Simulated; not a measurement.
# GeH− (triplet): correlated methods under varied settings

Aim: run GeH− (triplet) at one geometry under a spread of methods and options, and see what each costs and gives.

Method: the settings change from run to run; program: unnamed code, Gaussian basis.

7 further runs of the same task are left out: 2 that didn't finish, 5 set aside as unsound or not needed.

### 1 What is computed

The geometry is a PBE0/def2-TZVPD stationary point (not a proven minimum) of the parent state, kept for this charge and spin. No spin-orbit coupling is included. The filled d shell of Ge may be among the frozen orbitals whatever the setting's name suggests; the logs give the count.

2 atoms, charge -1, spin multiplicity 3.

Atoms are counted from 1 here; the program's logs count them from 0.

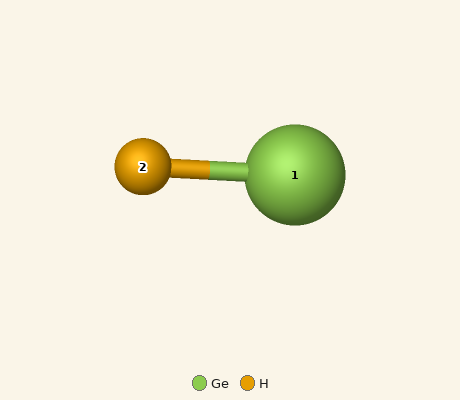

The structure; germanium green, hydrogen amber; atoms are numbered from 1 in the order of the file.

As a file:

```xyz
2

Ge    0.0000    0.0000    0.0000
H     0.0000    0.0000    1.6332
```

### 2 CASSCF(2,8)/def2-SVP

in.yaml

```yaml
crystal:
  periodic: [false, false, false]
  atoms:
    - {symbol: Ge, position_ang: [0.000000, 0.000000, 0.000000]}
    - {symbol: H, position_ang: [0.000000, 0.000000, 1.633171]}
basis:
  gaussian: {orbitals: def2-SVP}
total_charge: -1
magnetization: {spin_polarized: false, initial_magnetization: 2}
correlation: {active_space: {window: {electrons: 2, orbitals: 8}}}
```

The run is started by

```bash
$ dft run in.yaml --threads 1 --pin off --events-out ev --progress --plain --max-ram 2393MiB
```

What it wrote:

```text
Functional definition: HF
  name "HF"
  cite "Fock, Z. Phys. 61, 126 (1930) doi:10.1007/BF01340294"
  parent pbe
  exchange = exact_x
  correlation = 0
367 factors; integrals over basis functions are off by at most 1.4e-3 eV
mean field evaluation 1: about -56480.6568 eV, gradient 1.1e1 eV
mean field evaluation 2: about -56480.6574 eV, gradient 1.1e1 eV
mean field evaluation 4: about -56481.0789 eV, gradient 9.4e-1 eV
mean field evaluation 8: about -56481.0857 eV, gradient 5.5e-6 eV
mean field -56481.08567509 eV, -2075.6416143045 hartree, gradient 2.5e-6 eV, S^2 2.000000; 0 other end points of the search recorded, 0 dependent functions left out
reference -56481.08567509 eV, -2075.6416143045 hartree; 18, 16 occupied and 19, 21 virtual orbitals, 367 factors
state -56481.22294905 eV, -2075.6466590297 hartree
Total energy: -56481.22294905 eV, -2075.6466590297 hartree
```

It took 1.6 s on 1 thread of Arm Neoverse V2, shared host.

From the report: 64 determinants; active occupations 1.00, 1.00, 0.00, 0.00, 0.00, 0.00, 0.00, 0.00.

### 3 CCSD(T) on UHF/6-31G

in.yaml

```yaml
crystal:
  periodic: [false, false, false]
  atoms:
    - {symbol: Ge, position_ang: [0.000000, 0.000000, 0.000000]}
    - {symbol: H, position_ang: [0.000000, 0.000000, 1.633171]}
basis:
  gaussian: {orbitals: 6-31G}
total_charge: -1
magnetization: {spin_polarized: true, initial_magnetization: 2}
correlation: {method: ccsd_t, electrons: outside_noble_gas}
output: {forces: true}
```

Same command.

What it wrote:

```text
Functional definition: HF
  name "HF"
  cite "Fock, Z. Phys. 61, 126 (1930) doi:10.1007/BF01340294"
  parent pbe
  exchange = exact_x
  correlation = 0
283 factors; integrals over basis functions are off by at most 6.0e-4 eV
mean field evaluation 1: about -56478.8033 eV, gradient 7.0e0 eV
mean field evaluation 2: about -56478.8044 eV, gradient 7.0e0 eV
mean field evaluation 4: about -56479.2559 eV, gradient 1.1e0 eV
mean field evaluation 8: about -56479.2844 eV, gradient 8.7e-4 eV
mean field evaluation 16: about -56479.2554 eV, gradient 1.1e0 eV
mean field evaluation 32: about -56476.0093 eV, gradient 2.7e-4 eV
mean field -56479.28448366 eV, -2075.5754217406 hartree, gradient 7.6e-7 eV, S^2 2.011974; 1 other end points of the search recorded, 0 dependent functions left out
determinant -56479.28448366 eV, -2075.5754217406 hartree, with singles and doubles -56480.47421703 eV, -2075.6191436353 hartree
determinant -56476.00927251 eV, -2075.4550599506 hartree, with singles and doubles -56477.20146243 eV, -2075.4988721222 hartree
14 core orbitals not correlated: weight in the atoms' cores, before any rotation towards them, 0.999 or more for the frozen orbitals, at most 0.001 for the correlated occupied ones
reference -56479.28448366 eV, -2075.5754217406 hartree; 4, 2 occupied and 13, 15 virtual orbitals, 283 factors
second order -0.86396420 eV of doubles, -0.00000000 eV of singles
cycle   1  -1.19393686 eV  change   -8.4e-2 eV  update   8.4e-3
cycle   2  -1.19751770 eV  change   -3.6e-3 eV  update   2.1e-3
cycle   3  -1.19855212 eV  change   -1.0e-3 eV  update   6.6e-4
cycle   4  -1.19866089 eV  change   -1.1e-4 eV  update   1.8e-4
cycle   5  -1.19865140 eV  change    9.5e-6 eV  update   5.7e-5
cycle   6  -1.19866067 eV  change   -9.3e-6 eV  update   2.6e-5
cycle   7  -1.19866161 eV  change   -9.4e-7 eV  update   8.4e-6
cycle   8  -1.19866169 eV  change   -8.6e-8 eV  update   2.4e-6
cycle   9  -1.19866187 eV  change   -1.7e-7 eV  update   8.1e-7
perturbative correction -0.01331221 eV, -0.0004892148 hartree
the calculation of the forces begins
Total energy: -56480.49645774 eV, -2075.6199609665 hartree
Atom 0 at     0.000000     0.000000     0.000000 Å, force     0.000000    -0.000000    -0.521525 eV/Å
Atom 1 at     0.000000     0.000000     1.633171 Å, force     0.000000     0.000000     0.521525 eV/Å
Dipole moment:     0.000000    -0.000000     0.070505 e Å
```

It took 0.66 s on 1 thread of Arm Neoverse V2, shared host.

From the report: ⟨S²⟩ of the determinant 2.012 (pure triplet: 2.00); correlation -1.2120 eV; T1 0.010; largest double amplitude 0.07.

### 4 CCSDT/6-31G*

in.yaml

```yaml
crystal:
  periodic: [false, false, false]
  atoms:
    - {symbol: Ge, position_ang: [0.000000, 0.000000, 0.000000]}
    - {symbol: H, position_ang: [0.000000, 0.000000, 1.633171]}
basis:
  gaussian: {orbitals: "6-31G*"}
total_charge: -1
magnetization: {spin_polarized: true, initial_magnetization: 2}
hamiltonian: {xc: {name: PBE}}
correlation: {method: ccsdt, electrons: outside_noble_gas}
scf: {lower_state_search: off}
```

Same command.

What it wrote:

```text
Functional definition: PBE
  name "PBE"
  cite "Perdew, Burke & Ernzerhof, Phys. Rev. Lett. 77, 3865 (1996) doi:10.1103/PhysRevLett.77.3865"
  parent pbe
  parameter kappa = 0.804
  parameter beta = 0.06672455060314922
  exchange = pbe_x(kappa = kappa, mu = beta*pi^2/3)
  correlation = pbe_c(beta = beta)
these checks for a lower state are left out or cut short: stability, starts, cluster_reference, orbital_swaps, neighbouring_geometries, increment
555 factors; integrals over basis functions are off by at most 3.7e-8 eV
mean field evaluation 1: about -56516.5442 eV, gradient 2.0e1 eV
mean field evaluation 2: about -56516.5439 eV, gradient 2.0e1 eV
mean field evaluation 4: about -56517.2713 eV, gradient 5.5e-1 eV
mean field evaluation 8: about -56517.2733 eV, gradient 2.5e-2 eV
mean field -56517.27333709 eV, -2076.9714863544 hartree, gradient 7.1e-6 eV, S^2 2.003601; 0 other end points of the search recorded, 0 dependent functions left out
14 core orbitals not correlated: weight in the atoms' cores, before any rotation towards them, 0.999 or more for the frozen orbitals, at most 0.000 for the correlated occupied ones
reference -56480.17553012 eV, -2075.6081670939 hartree; 4, 2 occupied and 19, 21 virtual orbitals, 555 factors
second order -1.76149482 eV of doubles, -0.13720704 eV of singles
cycle   1  -2.21633659 eV  change   -3.2e-1 eV  update   5.2e-2
cycle   2  -2.38772631 eV  change   -1.7e-1 eV  update   2.1e-2
cycle   3  -2.39764056 eV  change   -9.9e-3 eV  update   5.4e-3
cycle   4  -2.40057684 eV  change   -2.9e-3 eV  update   2.5e-3
cycle   5  -2.39999003 eV  change    5.9e-4 eV  update   9.2e-4
cycle   6  -2.40006700 eV  change   -7.7e-5 eV  update   4.1e-4
cycle   7  -2.40038676 eV  change   -3.2e-4 eV  update   2.0e-4
cycle   8  -2.40031555 eV  change    7.1e-5 eV  update   7.5e-5
cycle   9  -2.40028601 eV  change    3.0e-5 eV  update   2.6e-5
cycle  10  -2.40030458 eV  change   -1.9e-5 eV  update   8.7e-6
cycle  11  -2.40030549 eV  change   -9.1e-7 eV  update   2.7e-6
cycle  12  -2.40030458 eV  change    9.0e-7 eV  update   1.0e-6
cycle  13  -2.40030377 eV  change    8.1e-7 eV  update   2.8e-7
cycle  14  -2.40030396 eV  change   -1.9e-7 eV  update   1.0e-7
Total energy: -56482.57583408 eV, -2075.6963766374 hartree
Checks for a lower state left out: stability, starts, cluster_reference, orbital_swaps, neighbouring_geometries, increment
```

Run time: 1.3 s. Hardware: 1 thread of Arm Neoverse V2, shared host.

From the report: ⟨S²⟩ of the determinant 2.004 (pure triplet: 2.00); correlation -2.4003 eV; T1 0.019; largest double amplitude 0.07. The orbitals are Kohn-Sham ones, so correlation energy and T1 don't compare with those on Hartree-Fock orbitals.

### 5 CISDT/aug-cc-pVDZ

in.yaml

```yaml
crystal:
  periodic: [false, false, false]
  atoms:
    - {symbol: Ge, position_ang: [0.000000, 0.000000, 0.000000]}
    - {symbol: H, position_ang: [0.000000, 0.000000, 1.633171]}
basis:
  gaussian: {orbitals: aug-cc-pVDZ}
total_charge: -1
magnetization: {spin_polarized: false, initial_magnetization: 2}
correlation: {active_space: {ras: {orbitals: [2, 2, 27], electrons: 6, max_holes: 3, max_particles: 3}, fixed_orbitals: true}}
```

Launched as before.

What it wrote:

```text
Functional definition: HF
  name "HF"
  cite "Fock, Z. Phys. 61, 126 (1930) doi:10.1007/BF01340294"
  parent pbe
  exchange = exact_x
  correlation = 0
493 factors; integrals over basis functions are off by at most 8.3e-4 eV
mean field evaluation 1: about -56486.1786 eV, gradient 1.2e1 eV
mean field evaluation 2: about -56486.1790 eV, gradient 1.2e1 eV
mean field evaluation 4: about -56487.7638 eV, gradient 1.6e0 eV
mean field evaluation 8: about -56487.7912 eV, gradient 2.3e-4 eV
mean field -56487.79120596 eV, -2075.8880380191 hartree, gradient 5.7e-7 eV, S^2 2.000000; 0 other end points of the search recorded, 0 dependent functions left out
reference -56487.79120596 eV, -2075.8880380191 hartree; 18, 16 occupied and 27, 29 virtual orbitals, 493 factors
state -56490.60627056 eV, -2075.9914897348 hartree
Total energy: -56490.60627056 eV, -2075.9914897348 hartree
```

Run time: 2.2 s. Hardware: 1 thread of Arm Neoverse V2, shared host.

From the report: 119,992 determinants.

### 6 NEVPT4(SD)(2,8)/def2-mTZVP

in.yaml

```yaml
crystal:
  periodic: [false, false, false]
  atoms:
    - {symbol: Ge, position_ang: [0.000000, 0.000000, 0.000000]}
    - {symbol: H, position_ang: [0.000000, 0.000000, 1.633171]}
basis:
  gaussian: {orbitals: def2-mTZVP}
total_charge: -1
magnetization: {spin_polarized: false, initial_magnetization: 2}
correlation: {method: fic_nevpt4_sd, electrons: outside_noble_gas, active_space: {window: {electrons: 2, orbitals: 8}}}
```

Same command.

What it wrote:

```text
Functional definition: HF
  name "HF"
  cite "Fock, Z. Phys. 61, 126 (1930) doi:10.1007/BF01340294"
  parent pbe
  exchange = exact_x
  correlation = 0
375 factors; integrals over basis functions are off by at most 4.5e-4 eV
mean field evaluation 1: about -56487.7187 eV, gradient 1.1e1 eV
mean field evaluation 2: about -56487.7188 eV, gradient 1.1e1 eV
mean field evaluation 4: about -56488.1667 eV, gradient 1.0e0 eV
mean field evaluation 8: about -56488.1735 eV, gradient 6.3e-6 eV
mean field -56488.17348902 eV, -2075.9020866622 hartree, gradient 6.8e-6 eV, S^2 2.000000; 0 other end points of the search recorded, 0 dependent functions left out
reference -56488.17348902 eV, -2075.9020866622 hartree; 18, 16 occupied and 21, 23 virtual orbitals, 375 factors
state -56488.27374172 eV, -2075.9057708810 hartree
state -56488.27374172 eV, -2075.9057708810 hartree; corrected -56490.48058029 eV, -2075.9868707027 hartree
WARN: 2 active orbitals are nearly empty or full. The corrections depend on them more than the energy does, and are more stable in an active space without them
Total energy: -56490.48058029 eV, -2075.9868707027 hartree
```

Run time: 2 s. Hardware: 1 thread of Arm Neoverse V2, shared host.

From the report: 14 determinants; active occupations 1.00, 1.00, 0.00, 0.00, 0.00, 0.00, 0.00, 0.00. The report marks this result as in doubt.

### 7 NEVPT2(6,5)/6-31G

in.yaml

```yaml
crystal:
  periodic: [false, false, false]
  atoms:
    - {symbol: Ge, position_ang: [0.000000, 0.000000, 0.000000]}
    - {symbol: H, position_ang: [0.000000, 0.000000, 1.633171]}
basis:
  gaussian: {orbitals: 6-31G, point_charges: [{charge: -0.50, position_ang: [3.831, 0.844, -0.784]}]}
total_charge: -1
magnetization: {spin_polarized: false, initial_magnetization: 2}
correlation: {method: sc_nevpt2, electrons: outside_noble_gas, active_space: {window: {electrons: 6, orbitals: 5}, states: [{multiplicity: 3, weights: [1, 1, 0.5, 0.5]}], root: 2}}
accuracy: high
```

Launched as before.

What it wrote:

```text
Functional definition: HF
  name "HF"
  cite "Fock, Z. Phys. 61, 126 (1930) doi:10.1007/BF01340294"
  parent pbe
  exchange = exact_x
  correlation = 0
438 factors; integrals over basis functions are off by at most 3.7e-9 eV
mean field evaluation 1: about -56476.9265 eV, gradient 9.7e0 eV
mean field evaluation 2: about -56476.9498 eV, gradient 9.6e0 eV
mean field evaluation 4: about -56477.4460 eV, gradient 9.9e-1 eV
mean field evaluation 8: about -56477.4563 eV, gradient 2.5e-1 eV
mean field evaluation 16: about -56477.4574 eV, gradient 4.3e-8 eV
mean field -56477.45742585 eV, -2075.5082786043 hartree, gradient 4.3e-8 eV, S^2 2.000000; 0 other end points of the search recorded, 0 dependent functions left out
reference -56477.45742585 eV, -2075.5082786043 hartree; 18, 16 occupied and 13, 15 virtual orbitals, 438 factors
state -56477.83590846 eV, -2075.5221875839 hartree
state -56474.53391925 eV, -2075.4008417185 hartree
state -56474.27918065 eV, -2075.3914802476 hartree
state -56472.71730568 eV, -2075.3340824011 hartree
state -56477.83590846 eV, -2075.5221875839 hartree; corrected -56478.48270612 eV, -2075.5459569593 hartree
state -56474.53391925 eV, -2075.4008417185 hartree; corrected -56475.17353571 eV, -2075.4243471897 hartree
state -56474.27918065 eV, -2075.3914802476 hartree; corrected -56474.92620579 eV, -2075.4152579830 hartree
state -56472.71730568 eV, -2075.3340824011 hartree; corrected -56473.56333324 eV, -2075.3651733407 hartree
Total energy: -56474.92620579 eV, -2075.4152579830 hartree
```

It took 0.6 s on 1 thread of Arm Neoverse V2, shared host.

From the report: 100 determinants; active occupations (of the averaged states) 1.98, 1.48, 1.33, 1.01, 0.20.

### 8 NEVPT2(4,5)/6-31G*

in.yaml

```yaml
crystal:
  periodic: [false, false, false]
  atoms:
    - {symbol: Ge, position_ang: [0.000000, 0.000000, 0.000000]}
    - {symbol: H, position_ang: [0.000000, 0.000000, 1.633171]}
basis:
  gaussian: {orbitals: "6-31G*"}
total_charge: -1
magnetization: {spin_polarized: false, initial_magnetization: 2}
correlation: {method: sc_nevpt2, electrons: outside_noble_gas, active_space: {window: {electrons: 4, orbitals: 5}, states: [{multiplicity: 3, weights: [1, 0.5, 1, 1]}]}}
output: {forces: true}
```

The command is unchanged.

What it wrote:

```text
Functional definition: HF
  name "HF"
  cite "Fock, Z. Phys. 61, 126 (1930) doi:10.1007/BF01340294"
  parent pbe
  exchange = exact_x
  correlation = 0
555 factors; integrals over basis functions are off by at most 3.7e-8 eV
mean field evaluation 1: about -56480.0194 eV, gradient 1.1e1 eV
mean field evaluation 2: about -56480.0277 eV, gradient 1.1e1 eV
mean field evaluation 4: about -56480.5864 eV, gradient 1.1e0 eV
mean field evaluation 8: about -56480.5960 eV, gradient 1.1e-5 eV
mean field -56480.59598243 eV, -2075.6236184313 hartree, gradient 5.4e-7 eV, S^2 2.000000; 0 other end points of the search recorded, 0 dependent functions left out
reference -56480.59598243 eV, -2075.6236184313 hartree; 18, 16 occupied and 19, 21 virtual orbitals, 555 factors
state -56480.87012933 eV, -2075.6336931441 hartree
state -56477.16208715 eV, -2075.4974251073 hartree
state -56477.09868285 eV, -2075.4950950424 hartree
state -56476.02353791 eV, -2075.4555841945 hartree
state -56480.87012933 eV, -2075.6336931441 hartree; corrected -56482.49326313 eV, -2075.6933422112 hartree
state -56477.16208715 eV, -2075.4974251073 hartree; corrected -56479.03991782 eV, -2075.5664341115 hartree
state -56477.09868285 eV, -2075.4950950424 hartree; corrected -56479.03813885 eV, -2075.5663687357 hartree
state -56476.02353791 eV, -2075.4555841945 hartree; corrected -56477.60925684 eV, -2075.5138582903 hartree
an earlier search ended where averaged states of different weights were degenerate, so these states were given the mean of their weights and the orbitals were optimised with it; in the result, neighbours among these states lie up to 6.3e-2 eV apart
the calculation of the forces begins
Total energy: -56479.61744642 eV, -2075.5876578963 hartree
Atom 0 at     0.000000     0.000000     0.000000 Å, force     0.000000     0.000000    -1.392044 eV/Å
Atom 1 at     0.000000     0.000000     1.633171 Å, force    -0.000000     0.000000     1.392044 eV/Å
Dipole moment:    -0.000000     0.000000     0.233082 e Å
```

It took 3.1 s on 1 thread of Arm Neoverse V2, shared host.

From the report: 52 determinants; active occupations (of the averaged states) 1.55, 1.21, 0.94, 0.29, 0.01.

### 9 HF/def2-SVPD

in.yaml

```yaml
crystal:
  periodic: [false, false, false]
  atoms:
    - {symbol: Ge, position_ang: [0.000000, 0.000000, 0.000000]}
    - {symbol: H, position_ang: [0.000000, 0.000000, 1.633171]}
basis:
  gaussian: {orbitals: def2-SVPD}
total_charge: -1
magnetization: {spin_polarized: true, initial_magnetization: 2}
hamiltonian: {xc: hf}
accuracy: high
output: {forces: true, orbitals: {seedname: orbitals}}
```

Launched as before.

What it wrote:

```text
Functional definition: HF
  name "HF"
  cite "Fock, Z. Phys. 61, 126 (1930) doi:10.1007/BF01340294"
  parent pbe
  exchange = exact_x
  correlation = 0
745 factors; integrals over basis functions are off by at most 4.3e-9 eV
mean field evaluation 1: about -56480.6947 eV, gradient 8.0e0 eV
mean field evaluation 2: about -56480.7004 eV, gradient 7.9e0 eV
mean field evaluation 4: about -56481.2381 eV, gradient 1.4e0 eV
mean field evaluation 8: about -56481.2737 eV, gradient 6.8e-4 eV
mean field -56481.27368234 eV, -2075.6485234437 hartree, gradient 9.5e-8 eV, S^2 2.026512; 0 other end points of the search recorded, 0 dependent functions left out
the calculation of the forces begins
reference -56481.27368234 eV, -2075.6485234437 hartree; 18, 16 occupied and 28, 30 virtual orbitals, 745 factors
Total energy: -56481.27368234 eV, -2075.6485234437 hartree
Atom 0 at     0.000000     0.000000     0.000000 Å, force    -0.000000     0.000000     0.123645 eV/Å
Atom 1 at     0.000000     0.000000     1.633171 Å, force     0.000000    -0.000000    -0.123645 eV/Å
Dipole moment:    -0.000000    -0.000000    -0.077100 e Å
```

Run time: 0.72 s. Hardware: 1 thread of Arm Neoverse V2, shared host.

From the report: ⟨S²⟩ of the determinant 2.027 (pure triplet: 2.00).

### 10 NEVPT4(SD)(4,3)/cc-pVDZ

in.yaml

```yaml
crystal:
  periodic: [false, false, false]
  atoms:
    - {symbol: Ge, position_ang: [0.000000, 0.000000, 0.000000]}
    - {symbol: H, position_ang: [0.000000, 0.000000, 1.633171]}
basis:
  gaussian: {orbitals: cc-pVDZ}
total_charge: -1
magnetization: {spin_polarized: false, initial_magnetization: 2}
correlation: {method: fic_nevpt4_sd, electrons: outside_noble_gas, active_space: {window: {electrons: 4, orbitals: 3}}}
```

Launched as before.

What it wrote:

```text
Functional definition: HF
  name "HF"
  cite "Fock, Z. Phys. 61, 126 (1930) doi:10.1007/BF01340294"
  parent pbe
  exchange = exact_x
  correlation = 0
373 factors; integrals over basis functions are off by at most 1.1e-3 eV
mean field evaluation 1: about -56487.0043 eV, gradient 8.0e0 eV
mean field evaluation 2: about -56487.0064 eV, gradient 8.0e0 eV
mean field evaluation 4: about -56487.4206 eV, gradient 6.5e-1 eV
mean field evaluation 8: about -56487.4250 eV, gradient 2.8e-6 eV
mean field -56487.42500742 eV, -2075.8745804707 hartree, gradient 9.8e-7 eV, S^2 2.000000; 0 other end points of the search recorded, 0 dependent functions left out
reference -56487.42500742 eV, -2075.8745804707 hartree; 18, 16 occupied and 14, 16 virtual orbitals, 373 factors
state -56487.42500742 eV, -2075.8745804707 hartree
state -56487.42500742 eV, -2075.8745804707 hartree; corrected -56489.97802871 eV, -2075.9684022728 hartree
WARN: 1 active orbitals are nearly empty or full. The corrections depend on them more than the energy does, and are more stable in an active space without them
Total energy: -56489.97802871 eV, -2075.9684022728 hartree
```

Run time: 0.54 s. Hardware: 1 thread of Arm Neoverse V2, shared host.

From the report: 2 determinants; active occupations 2.00, 1.00, 1.00. The report marks this result as in doubt.

### 11 All runs side by side

 † marks a result that the program doubts.

| level | correlated | functions | energy (eV) | time |
| --- | --- | --- | --- | --- |
| CASSCF(2,8)/def2-SVP |  | 37 | -56481.2229 | 1.6 s |
| CCSD(T) on UHF/6-31G | outside noble gas | 31 | -56480.4965 | 0.66 s |
| CCSDT/6-31G* (on PBE orbitals) | outside noble gas | 37 | -56482.5758 | 1.3 s |
| CISDT/aug-cc-pVDZ | outside noble gas | 45 | -56490.6063 | 2.2 s |
| NEVPT4(SD)(2,8)/def2-mTZVP † | outside noble gas | 39 | -56490.4806 | 2 s |
| NEVPT2(6,5)/6-31G (excited root 2 of an average, beside a point charge) | outside noble gas | 31 | -56474.9262 | 0.6 s |
| NEVPT2(4,5)/6-31G* (mean of several states) | outside noble gas | 37 | -56479.6174 | 3.1 s |
| HF/def2-SVPD |  | 46 | -56481.2737 | 0.72 s |
| NEVPT4(SD)(4,3)/cc-pVDZ † | outside noble gas | 32 | -56489.9780 | 0.54 s |

### 12 Summary of results

```
quantity                                               value
    runs                                                   9
quickest                   NEVPT4(SD)(4,3)/cc-pVDZ †, 0.54 s
 slowest  NEVPT2(4,5)/6-31G* (mean of several states), 3.1 s
```

In words: Total energies in different bases, with other cores or another treatment of relativity can't be set against each other. NEVPT2(4,5)/6-31G* (mean of several states) took 6 times as long as NEVPT4(SD)(4,3)/cc-pVDZ †; the jobs differ in more than the method.
